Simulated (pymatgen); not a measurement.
# Be₂Fe: powder lines when the lattice is scaled

Be₂Fe (space group P6₃/mmc, No. 194); a = 4.222 Å and c = 6.870 Å. Kinematic patterns for Co Kα₁ radiation (1.7890 Å), computed for this cell and for copies with all axes scaled by −1.0 % and +1.0 %.

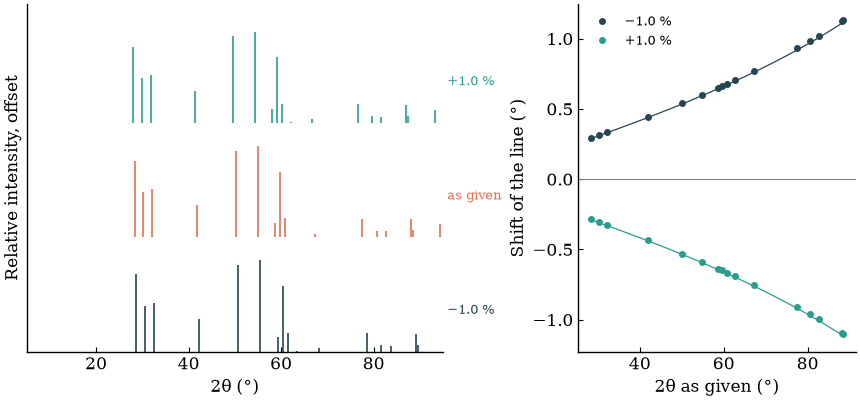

When every axis shrinks by 1.0 %, (100) at 28.32° moves by 0.29° and (212) at 88.47° by 1.13°. Differentiating Bragg's law gives Δ(2θ) = −2 tan θ · Δd/d (the curves on the right), so the same strain shifts lines at high angles most. That's why lattice constants are best taken from them.

Run times and hardware (pymatgen, X-ray powder pattern, Be2Fe): 3 runs, 1.2 to 1.3 s each, on 1 thread of Arm Neoverse V2, shared host.
